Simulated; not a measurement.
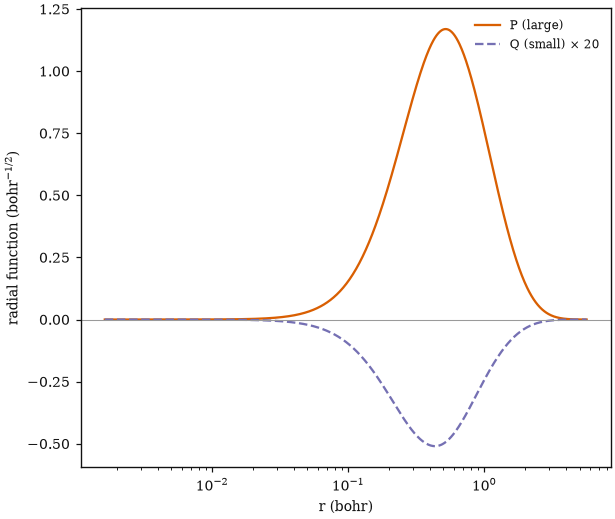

Figure 1. The large and small radial components of one occupied spinor. It is 3d5/2. The spinor has κ = −3: the large component has l = 2 and 0 radial nodes, the small one has l = 3. The small component carries 0.039 % of the norm; ⟨r⟩ = 0.717 bohr and the eigenvalue is −85.3 eV. The nodes of P give n − l − 1 and its extent picks the shell; Q has as many nodes as P for κ < 0 and one more for κ > 0.

Atomic calculation for Ga⁴⁺

System: Ga⁴⁺ (Z = 31, 27 electrons) in the configuration [Ar] 3d8 4s1 (3d3/2: 4, 3d5/2: 4).
Method: Dirac Kohn-Sham, PBE, spin-unpolarised, spherical densities, finite nucleus (the in-house radial solver).

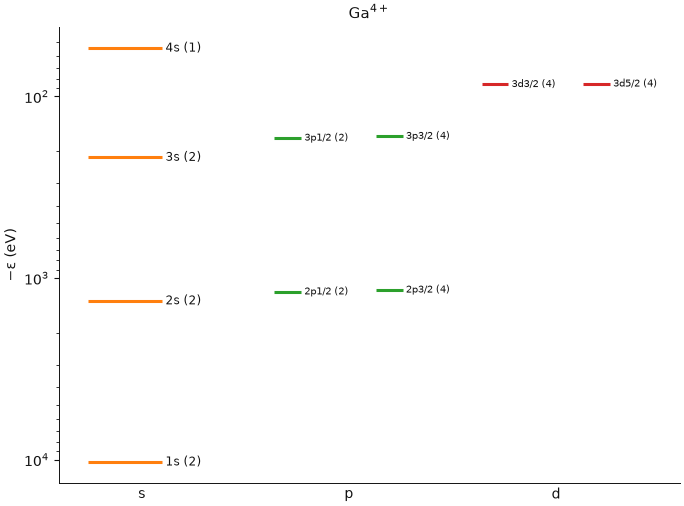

Figure 2. All occupied levels, on a logarithmic scale of binding energy, are drawn by angular momentum (occupations in brackets, the lower j at the left of each column). The highest occupied level is 4s at −54.2 eV. The highest 6 occupied levels, from the top down, are 4s (−54.2 eV), 3d5/2 (−85.3 eV), 3d3/2 (−85.8 eV), 3p3/2 (−165.5 eV), 3p1/2 (−169.3 eV), 3s (−216.5 eV). Spin-orbit splittings: 3d 0.542 eV, 3p 3.80 eV, 2p 27.6 eV.

These pictures come from the run below.

## Input
```
Z 31
configuration [Ar] 3d4 3d4 4s1
relativity Dirac
functional pbe,pbe
spin unpolarised
j_filling energy
nucleus finite rms 3.9973 fm
c 137.035999084
```

Energies in input and log are in hartree, lengths in bohr (the nuclear radius in fm).

## The program's output
```
1s1/2   1   2.0000        -378.45397978
2s1/2   1   2.0000         -49.03886992
2p1/2   1   2.0000         -43.71228355
2p3/2   1   4.0000         -42.69642872
3s1/2   1   2.0000          -7.95627393
3p1/2   1   2.0000          -6.22214473
3p3/2   1   4.0000          -6.08259152
3d3/2   1   4.0000          -3.15296787
3d5/2   1   4.0000          -3.13306128
4s1/2   1   1.0000          -1.99074639
Etot -1938.5139500194168
Ekin 1977.3207557079759
Encl -4609.966559524817
Eh 767.4731022672712
Exc -73.34124846984687
err 5.445642890655831e-09
it 14
```

## Slater integrals of the outer shells (hartree)

```csv
integral,value
"F0(4s1/2,4s1/2)",0.5109
"F0(4s1/2,3d5/2)",0.6419
"G2(4s1/2,3d5/2)",0.0666
"F0(4s1/2,3d3/2)",0.6423
"G2(4s1/2,3d3/2)",0.0660
"F0(4s1/2,3p3/2)",0.6477
"G1(4s1/2,3p3/2)",0.0491
"F0(3d5/2,3d5/2)",1.2812
```

## Results in brief

| quantity | value |
| --- | --- |
| outcome | converged |
| total energy | −1938.5140 hartree |
| kinetic energy | 1977.3208 hartree |
| electron–nucleus energy | −4609.9666 hartree |
| Hartree energy | 767.473102 hartree |
| exchange–correlation energy | −73.341248 hartree |
| radius at density 0.001 e/bohr³ | 2.92 bohr |
| SCF iterations | 14 |
| hardware | 1 CPU thread, shared host |

Time and hardware: the run behind this took 0.12 s of wall time on one thread (processor not recorded).
